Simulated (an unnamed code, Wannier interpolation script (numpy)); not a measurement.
# HfCo: cost and accuracy of the Hall conductivities

Aim: repeat the whole chain for HfCo with tighter settings, and see what each step buys.

Calculated with the unnamed code; PBE, plane waves, spinors with spin–orbit coupling; Wannier interpolation.

## Step 1: The structure

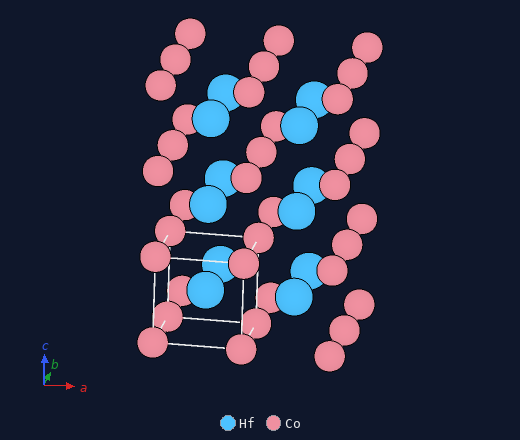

The cell as given, slightly off an axis (hafnium blue, cobalt pink). 2×2×3 cells are drawn. Some periodic images of atoms are drawn too.

The cell is taken from the Crystallography Open Database. 

## Step 2: SCF on spinors, the unnamed code

Without spin–orbit coupling the anomalous Hall conductivity of a collinear magnet vanishes, so the run uses two-component states. It also sets the energy scale for the windows of the Wannier step. With the coupling on, the direction of the moments lowers the symmetry and decides which components may be finite. A path through the zone is solved too, as a test for the model.

Starting order: parallel moments, majority spin along (0.00, 0.00, 1.00).

Input file input.yaml:

```yaml
crystal:
  lattice:
    - [3.164, 0.0, 0.0]
    - [0.0, 3.164, 0.0]
    - [0.0, 0.0, 3.164]
  atoms:
    - { symbol: Hf, position: [0.5, 0.5, 0.5] }
    - { symbol: Co, position: [0.0, 0.0, 0.0], spin: 2.0, spin_axis: [0.0, 0.0, 1.0] }
kpoints:
  mp_grid: { grid: [5, 5, 5] }
  band_path:
    path:
      - [0.0, 0.0, 0.0]
      - [0.0, 0.5, 0.0]
      - [0.5, 0.5, 0.0]
      - [0.0, 0.0, 0.0]
      - [0.5, 0.5, 0.5]
      - [0.0, 0.5, 0.0]
    npoints: 15
scf:
  occupations: { method: fermi_dirac, width: 0.05 }
  n_extra_bands: 25
  max_iter: 120
hamiltonian:
  xc: pbe
  pseudopotentials: { kind: nc_fr }
magnetization:
  noncollinear: true
  spin_orbit: true
basis:
  ecutwfc: 910.0
output:
  write_bands: true
  eigenvalues: true
checkpoint:
  write: ck
```

Command:

```
> dft run input.yaml --threads 2 --pin off --max-ram 5120MiB --backend cpu --events-out ev --progress --plain --runs-dir out
```

Numbers of over 12 decimals in the logs are rounded to 6 here.

The program printed:

```text
Warning: basis.ecutwfc = 910 eV is below the records' recommended 1306.14654 eV, and the density's cutoff is lower with it unless basis.ecutrho_ratio is high enough to keep the records' density cutoff: compare with a run at a higher cutoff
scf.n_extra_bands = 25 over 29 filled bands (N_el = 29.0): the run solves 54 bands
Engine: dft, aarch64-unknown-linux-gnu
Pseudopotentials: kind: nc_fr
[...]
k-point 0: bands = [... 25 lower, 15.8129, 15.8630, 15.9033, 17.7598, 17.7601, 18.4876, 18.4880, 22.1855, ... 21 higher]
  k-point 1: bands = [... 25 lower, 15.7490, 15.8545, 15.9636, 17.4194, 17.7534, 17.9932, 18.5278, 20.2215, ... 21 higher]
  k-point 2: bands = [... 25 lower, 15.7068, 15.8596, 16.1572, 16.5001, 16.6840, 16.7725, 17.6695, 18.6489, ... 21 higher]
  k-point 17: bands = [... 25 lower, 14.9883, 15.2531, 15.3214, 15.9576, 15.9654, 17.2800, 17.2837, 21.6641, ... 21 higher]
[key lines of the parts left out:]
SCF converged after 15 iterations
Magnetization: |M| = 0.9129 μB,  M = (+0.0000, -0.0000, +0.9129) μB
Free energy (F): -5702.097828 eV
Fermi energy:    16.918386 eV
```

Elapsed: 33 s, on 2 threads of Arm Neoverse V2, shared host; peak memory 0.59 GiB; 66 s of CPU time.

Read from the output:

```yaml
fermi_energy: 16.92 eV
magnetization: 0.9129 μB
```

The run ends ferromagnetic, in the typed pattern.

The cutoff lies under the one recommended for these potentials, to save time; total energies need not be converged at it.

## Step 3: The Wannier set

The dense sums are done on a tight-binding model made from this coarse mesh. The frozen window covers the Fermi energy, where the model has to be best; the outer window reaches high to give the trial orbitals states to project on.

Trial orbitals: Hf 6s, Hf 6p, Hf 5d, Co 4s, Co 4p and Co 3d (36 spinor functions). The windows are counted from the Fermi energy of the run before: outer to 39.5 eV above it, frozen to 2.0 eV.

input.yaml, the sections that differ from step 2:

```yaml
kpoints:
  mp_grid: { grid: [5, 5, 5] }
checkpoint:
  read: ck
  post_process_only: true
output:
  wannier:
    kmesh: [4, 4, 4]
    projections:
      - { species: Hf, l: s, shell: 6 }
      - { species: Hf, l: p, shell: 6 }
      - { species: Hf, l: d, shell: 5 }
      - { species: Co, l: s, shell: 4 }
      - { species: Co, l: p, shell: 4 }
      - { species: Co, l: d, shell: 3 }
    seedname: w
    disentanglement:
      window: [8.71, 56.37]
      frozen_window: [8.71, 18.92]
      conv_tol: 1.0e-07
      mix: 0.5
    minimise: true
    conv_tol: 1.0e-05
    max_iter: 1500
    write_tb: true
    ahc: { kmesh: [16, 16, 16], sigma_tolerance_s_per_cm: 25.0 }
# crystal, scf, hamiltonian, magnetization, basis: as in step 2
```

The program printed:

```text
[...]
Hf: the file doesn't list 6p, so it is added from the neutral free atom
Co: the file doesn't list 4p, so it is added from the neutral free atom
[...]
Crystal: 2 atoms, lattice volume = 31.674 Å³
Basis set: ecut = 910 eV, 1935 PW (Γ)
Bands: 54, of which v1, the nominal top of the filled ones, is band 29 counted from 1 (28 counted from 0)
Symmetry: 8 space group operations + 8 with time reversal
[...]
k-point 2: bands = [... 25 lower, 15.7068, 15.8596, 16.1572, 16.5001, 16.6840, 16.7725, 17.6695, 18.6489, ... 21 higher]
  k-point 17: bands = [... 25 lower, 14.9883, 15.2531, 15.3214, 15.9576, 15.9654, 17.2800, 17.2837, 21.6641, ... 21 higher]
Wannier search: line search 1 of at most 1500: gauge-dependent spread (as the search counts it) 17.7386951 Å², largest recent change 8.5e0 Å² and fall left 8.9e-2 Å² against conv_tol 1.0e-5 Å², 0 stops escaped
[key lines of the parts left out:]
Magnetization: |M| = 0.9129 μB,  M = (+0.0000, +0.0000, +0.9129) μB
Free energy (F): -5702.097828 eV
Fermi energy:    16.918386 eV
```

The job ended after 2.2 min (2 threads; peak memory 0.91 GiB).

Numbers from this step:

- gauge-invariant spread: 28.77 Å²
- total spread: 34.75 Å²
- line searches of the spread: 35
- subspace iterations: 121
- mean miss of frozen states between mesh points: 0.006923 eV

The run warns that some states missed the solver's threshold; the test on the path below shows whether that reached the model.

## Step 4: Interpolation on dense meshes

Now the model is summed over the zone. Several meshes show the convergence; the finer ones use the symmetry of the state to skip equivalent points.

A script picks the subspace from the projections, lowers the spread by a short descent, and takes spin and orbital operators from the orthonormalised projections. Pairs of states closer than 0.02 eV are damped in the spin and orbital sums (the key broadening serves the optics alone). Meshes are rounded to multiples of the Wannier mesh, and the results are averaged over the point group, which imposes its zeros and equalities. The tops of the windows are set anew from the energies on the Wannier mesh. Vectors are given as (σ_yz, σ_zx, σ_xy). The axis is that of the majority spin, which the programs print as a positive magnetization (up less down electrons); the magnetic moment of electrons points against their spin, so papers that count along it give the other sign.

Input file berry.in:

```
seed = w
model = projections
fermi_energy = 16.91839
temperature = 200
threads = 2
electrons = 13
moments = -0.000 -0.000 -0.053  -0.000 0.000 0.988
meshes = 16 16 16  36 36 36  56 56 56
reduce_mesh = true
outer_window = 8.71 55.50
frozen_window = 8.71 18.92
subspace_iterations = 15
spread_steps = 150
start = atomic
broadening = 0.1
plane = -0.5 -0.5 -0.0  1 0 0  0 1 0
plane_points = 61
node_window = 0.2
node_mesh = 14
tight_binding_limit = true
bands_file = bands.tsv
path = 0 0 0  0 0.5 0  0.5 0.5 0  0 0 0  0.5 0.5 0.5  0 0.5 0
check_window = 1.5
```

Command:

```
> python berry.py berry.in
```

The program printed:

```text
Wannier interpolation of Berry-phase quantities

 bands 86, functions 36, k-points 64 (4 4 4), neighbours 6
 states in the outer window: 60 to 68; frozen: 16 to 20
 subspace: Omega_I = 29.4491 A^2 after 15 iterations; least singular value of the projections 4.43e-02; spread descent 40 steps; share on the trial orbitals 0.9882
 total spread 47.2972 A^2
   n      centre (A)                     spread (A^2)
   1    1.5820    1.5820    1.5820     1.6690
   2    1.5820    1.5820    1.5820     1.6730
   3    1.5820    1.5820    1.5820     2.2553
   4    1.5820    1.5820    1.5820     2.2534
   5    1.5820    1.5820    1.5820     2.2550
   6    1.5820    1.5820    1.5820     2.2543
[...]
sums are averaged over 16 operations of the point group (8 with time reversal)
 Fermi level of the model for 13 electrons at 200 K: 17.1073 eV (+189 meV from the typed one)

 bands on the path within 1.5 eV of the Fermi level: miss against the run's own, r.m.s. 17.5 meV, largest 111 meV (975 levels)
 model ready after 8 s

 anomalous Hall conductivity at the Fermi level (S/cm)
   mesh            T = 0: yz          zx          xy    |  T: yz          zx          xy       seconds   points summed
   16   16   16          0.0         0.0       147.1  |         0.0         0.0       204.6       5.0      4096
   36   36   36          0.0         0.0       -41.1  |         0.0         0.0       160.3       5.8      4800
   56   56   56          0.0         0.0        85.3  |         0.0         0.0       150.1      21.7     18432
 mesh 16 16 16: spin Hall z:xy x:yz y:zx     463.9     360.7     187.3; orbital    3018.3    3246.2    3411.9; Nernst   0.000   0.000  -1.734
 mesh 36 36 36: spin Hall z:xy x:yz y:zx     396.6     298.7     284.3; orbital    3154.2    3435.6    3225.0; Nernst   0.000   0.000  -2.666
 mesh 56 56 56: spin Hall z:xy x:yz y:zx     356.1     349.0     262.6; orbital    3149.4    3378.8    3263.2; Nernst   0.000   0.000  -2.907
 without the off-diagonal position elements, mesh 36 36 36, at T:         0.0         0.0       169.2
 largest part removed by the averaging on the shifted mesh 16 16 16 (noise of model and mesh): ahc 16, shc 75, ohc 373

 at the Fermi level, T = 200 K: states below 13.002, density of states 1.285 /eV a cell
 anomalous Nernst conductivity yz zx xy (A/(m K)):     0.000     0.000    -2.907
 plasma energies xx yy zz (eV):    4.708    4.708    4.737
 spin moment of the model (muB):    0.000    0.000    0.925
 orbital moment about the atoms (muB):   0.0000   0.0000   0.0805
 spin Hall conductivity ((hbar/e) S/cm); rows current, columns field
   x         0.0        0.0        0.0
             0.0        0.0      349.0
             0.0     -262.6        0.0
   y         0.0        0.0     -349.0
             0.0        0.0        0.0
           262.6        0.0        0.0
   z         0.0      356.1        0.0
          -356.1        0.0        0.0
             0.0        0.0        0.0
 orbital (atom-centred) Hall conductivity ((hbar/e) S/cm); rows current, columns field
   x         0.0        0.0        0.0
             0.0        0.0     3378.8
             0.0    -3263.2        0.0
   y         0.0        0.0    -3378.8
             0.0        0.0        0.0
          3263.2        0.0        0.0
   z         0.0     3149.4        0.0
         -3149.4        0.0        0.0
             0.0        0.0        0.0
[...]
curvature map on 61 x 61 points: largest |Omega| x y z (A^2)        0.0        0.0      432.7

 touching points of neighbouring bands within 0.2 eV: 40 found (6 s; the search isn't exhaustive)
    k (fractional)              lower band  E-EF (eV)  Chern number
  -0.4877  -0.4877  -0.5000       15       0.009 line or unresolved
   0.4877   0.4877   0.5000       15       0.009 line or unresolved
   0.3107   0.3107   0.2961       13      -0.051 line or unresolved
  -0.0106   0.1532  -0.5000       14       0.101 line or unresolved
   0.1532  -0.0107  -0.5000       14       0.101 line or unresolved
  -0.5000   0.0000   0.1532       14       0.099 line or unresolved
   0.0000   0.5000   0.1532       14       0.099 line or unresolved
   0.3107   0.3107  -0.2961       13      -0.051 line or unresolved
  -0.3107   0.3107   0.2961       13      -0.050 line or unresolved
   0.3107  -0.3107   0.2961       13      -0.050 line or unresolved
   0.0915  -0.1330   0.5000       14       0.191 line or unresolved
  -0.1324   0.0923  -0.5000       14       0.192 line or unresolved
  -0.1529  -0.0181  -0.5000       14       0.105 line or unresolved
  -0.0181  -0.1529  -0.5000       14       0.105 line or unresolved
   0.5000  -0.3934  -0.1529       14       0.095 line or unresolved
   0.0000  -0.5000  -0.1532       14       0.099 line or unresolved
  -0.5000   0.0000  -0.1532       14       0.099 line or unresolved
   0.4762  -0.3974   0.0000       12      -0.163 line or unresolved
  -0.4281   0.4930   0.0000       12       0.052 line or unresolved
   0.4930  -0.4281   0.0000       12       0.052 line or unresolved
   0.3041  -0.1957   0.5000       14       0.124 line or unresolved
  -0.1957   0.3041   0.5000       14       0.124 line or unresolved
   0.4877  -0.4877  -0.5000       15       0.009 line or unresolved
  -0.4877   0.4877   0.5000       15       0.009 line or unresolved
  -0.5000  -0.1591   0.3809       14       0.097       -1
  -0.1591   0.5000   0.3809       14       0.097       -1
   0.3934   0.5000  -0.1529       14       0.095 line or unresolved
  -0.5000   0.3934  -0.1529       14       0.095 line or unresolved
  -0.2698  -0.2161   0.5000       14       0.135 line or unresolved
  -0.2161  -0.2698  -0.5000       14       0.135 line or unresolved
  -0.0510  -0.4999   0.5000       12       0.100 line or unresolved
  -0.4999  -0.0510   0.5000       12       0.100 line or unresolved
  -0.1591   0.5000  -0.3809       14       0.097       +1
  -0.5000  -0.1591  -0.3809       14       0.097       +1
   0.4979  -0.1542   0.5000       14      -0.019 line or unresolved
  -0.1542   0.4979   0.5000       14      -0.019 line or unresolved
   0.1530  -0.4976   0.5000       14      -0.008 line or unresolved
  -0.4976   0.1530   0.5000       14      -0.008 line or unresolved
   0.4998   0.0511   0.5000       12       0.100 line or unresolved
   0.0511   0.4998   0.5000       12       0.100 line or unresolved

 done after 55 s
```

The job ended after 55 s (2 threads; peak memory 0.33 GiB).

Counting electrons on the dense mesh moves the Fermi energy by +189 meV from the typed one; the mesh and smearing of the self-consistent run and the miss of the model all enter. All sums of the script use the moved value.

The model follows the run's bands within 1.5 eV of the Fermi energy to 17 meV r.m.s. and 111 meV at worst, inside the 50 and 400 meV that were set as limits.

On the meshes from coarse to fine the Hall conductivity along the spin axis at 200 K reads 205, 160 and 150 S/cm. The last step changes it by about 7 %.

On the meshes from coarse to fine the spin Hall component z:xy at 200 K reads 464, 397 and 356 (hbar/e) S/cm. The last step changes it by about 11 %, so the sum is not converged.

T = 200 K, mesh [56, 56, 56]. Anomalous Hall conductivity, xy against shift of the Fermi energy, zero at the neutral filling:

| shift of the Fermi energy (eV) | anomalous Hall conductivity, xy (S/cm) |
| --- | --- |
| -1.4 | -879 |
| -1.2 | -950 |
| -1.0 | -406 |
| -0.8 | -446 |
| -0.6 | -329 |
| -0.4 | -310 |
| -0.2 | -266 |
| 0.0 | 150 |
| 0.2 | -69.5 |
| 0.4 | 434 |
| 0.6 | 204 |
| 0.8 | 493 |
| 1.0 | 488 |
| 1.2 | -146 |
| 1.4 | -396 |

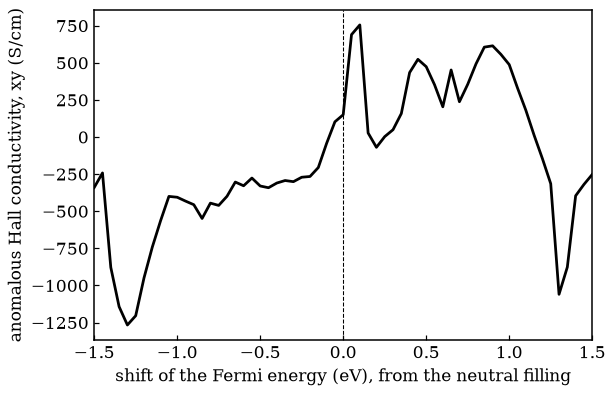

Anomalous Hall conductivity, xy against shift of the Fermi energy.

T = 200 K, mesh [56, 56, 56]. The spin Hall conductivity, z:xy by shift of the Fermi energy, zero at the neutral filling:

| shift of the Fermi energy (eV) | spin Hall conductivity, z:xy ((hbar/e) S/cm) |
| --- | --- |
| -1.50 | 326 |
| -1.25 | 561 |
| -1.00 | 252 |
| -0.75 | 237 |
| -0.50 | 214 |
| -0.25 | 238 |
| 0.00 | 356 |
| 0.25 | 322 |
| 0.50 | 351 |
| 0.75 | -104 |
| 1.00 | -567 |
| 1.25 | -628 |
| 1.50 | -553 |

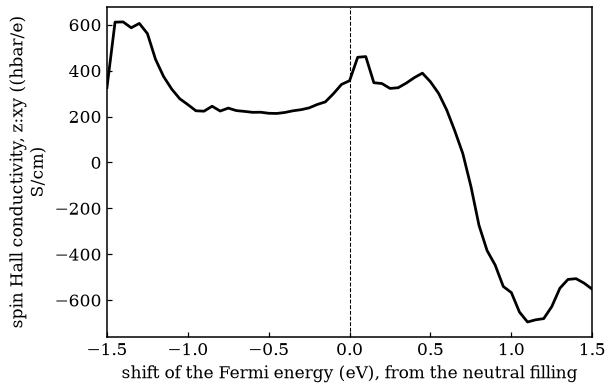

Spin Hall conductivity, z:xy, plotted against shift of the Fermi energy.

## Step 5: SCF on spinors, the unnamed code

The chain is run anew with the cutoff, the self-consistent mesh and the top of the frozen window raised together, so their effects aren't told apart.

Starting order: parallel moments, majority spin along (0.00, 0.00, 1.00).

input.yaml, the sections that differ from step 3:

```yaml
kpoints:
  mp_grid: { grid: [7, 7, 7] }
  band_path:
    path:
      - [0.0, 0.0, 0.0]
      - [0.0, 0.5, 0.0]
      - [0.5, 0.5, 0.0]
      - [0.0, 0.0, 0.0]
      - [0.5, 0.5, 0.5]
      - [0.0, 0.5, 0.0]
    npoints: 15
basis:
  ecutwfc: 1040.0
output:
  write_bands: true
  eigenvalues: true
checkpoint:
  write: ck
# crystal, scf, hamiltonian, magnetization: as in step 3
```

Command:

```
> dft run input.yaml --threads 2 --pin off --max-ram 5120MiB --backend cpu --events-out ev --progress --plain --runs-dir out
```

The program printed:

```text
[...]
Crystal: 2 atoms, lattice volume = 31.674 Å³
Basis set: ecut = 1040 eV, 2469 PW (Γ)
Bands: 54, of which v1, the nominal top of the filled ones, is band 29 counted from 1 (28 counted from 0)
Symmetry: 8 space group operations + 8 with time reversal
[...]
k-points: 40 of 343 (time reversal used)
[...]
k-point 0: bands = [... 25 lower, 15.7974, 15.8476, 15.8886, 17.8022, 17.8022, 18.4432, 18.4433, 22.1844, ... 21 higher]
  k-point 1: bands = [... 25 lower, 15.7739, 15.8728, 15.9073, 17.6224, 17.8486, 18.1971, 18.5017, 20.8810, ... 21 higher]
  k-point 2: bands = [... 25 lower, 15.7366, 15.8585, 16.0492, 17.1322, 17.4467, 17.5036, 18.2184, 19.3915, ... 21 higher]
  k-point 39: bands = [... 25 lower, 15.1067, 15.2281, 15.2922, 15.8138, 15.8208, 17.1072, 17.1099, 22.2707, ... 21 higher]
[key lines of the parts left out:]
SCF converged after 17 iterations
Magnetization: |M| = 0.7862 μB,  M = (+0.0000, -0.0000, +0.7862) μB
Free energy (F): -5702.896373 eV
Fermi energy:    17.141914 eV
```

The job ended after 66 s (2 threads; peak memory 0.69 GiB).

Read from the output:

| Quantity | Value |
| --- | --- |
| Fermi energy | 17.14 eV |
| magnetization | 0.7862 μB |

The run ends ferromagnetic, in the typed pattern.

Against the run before, the free energy moves by -399 meV an atom.

## Step 6: Overlaps and projections

The Wannier step is made anew for this run.

Trial orbitals: Hf 6s, Hf 6p, Hf 5d, Co 4s, Co 4p and Co 3d (36 spinor functions). The windows are counted from the Fermi energy of the run before: outer to 39.5 eV above it, frozen to 3.0 eV.

input.yaml, the sections that differ from step 5:

```yaml
kpoints:
  mp_grid: { grid: [7, 7, 7] }
checkpoint:
  read: ck
  post_process_only: true
output:
  wannier:
    kmesh: [4, 4, 4]
    projections:
      - { species: Hf, l: s, shell: 6 }
      - { species: Hf, l: p, shell: 6 }
      - { species: Hf, l: d, shell: 5 }
      - { species: Co, l: s, shell: 4 }
      - { species: Co, l: p, shell: 4 }
      - { species: Co, l: d, shell: 3 }
    seedname: w
    disentanglement:
      window: [8.71, 56.59]
      frozen_window: [8.71, 20.14]
      conv_tol: 1.0e-07
      mix: 0.5
    minimise: true
    conv_tol: 1.0e-05
    max_iter: 1500
    write_tb: true
    ahc: { kmesh: [16, 16, 16], sigma_tolerance_s_per_cm: 50.0 }
# crystal, scf, hamiltonian, magnetization, basis: as in step 5
```

The program printed:

```text
[...]
Hf: the file doesn't list 6p, so it is added from the neutral free atom
Co: the file doesn't list 4p, so it is added from the neutral free atom
[...]
Crystal: 2 atoms, lattice volume = 31.674 Å³
Basis set: ecut = 1040 eV, 2469 PW (Γ)
Bands: 54, of which v1, the nominal top of the filled ones, is band 29 counted from 1 (28 counted from 0)
Symmetry: 8 space group operations + 8 with time reversal
[...]
k-point 0: bands = [... 25 lower, 15.7974, 15.8476, 15.8886, 17.8022, 17.8022, 18.4432, 18.4433, 22.1844, ... 21 higher]
  k-point 1: bands = [... 25 lower, 15.7739, 15.8728, 15.9073, 17.6224, 17.8486, 18.1971, 18.5017, 20.8810, ... 21 higher]
  k-point 2: bands = [... 25 lower, 15.7366, 15.8585, 16.0492, 17.1322, 17.4467, 17.5036, 18.2184, 19.3915, ... 21 higher]
  k-point 39: bands = [... 25 lower, 15.1067, 15.2281, 15.2922, 15.8138, 15.8208, 17.1072, 17.1099, 22.2707, ... 21 higher]
[...]
[key lines of the parts left out:]
Magnetization: |M| = 0.7862 μB,  M = (-0.0000, -0.0000, +0.7862) μB
Free energy (F): -5702.896373 eV
Fermi energy:    17.141914 eV
```

Run time: 3.3 min. Hardware: 2 threads; peak memory 1 GiB; 6.5 min of CPU time.

This step gave:

| Property | Result |
| --- | --- |
| gauge-invariant spread | 29.01 Å² |
| total spread | 35.36 Å² |
| line searches of the spread | 34 |
| subspace iterations | 95 |
| mean miss of frozen states between mesh points | 0.009067 eV |

The run warns that some states missed the solver's threshold; the test on the path below shows whether that reached the model.

[end of part 1 of 3]

[Logs and program files are shortened in this print: banners, set-up blocks, solver, clock and traceback lines can be left out without a mark of their own.]

[Logs are printed without paths, hosts, clocks, repeated set-up lines and the standing remarks that a program may print on its own settings, such as how far it seeks lower states.]

[Hosts, paths, dates, database ids (printed as entryN), source tags and the programs' standing remarks are cut or masked in the printed files.]

[Where a cell is said to come from a database of computed structures, the database is the Materials Project.]

[Lattice constants of own cells that a recipe calls measured were typed without a cited source.]
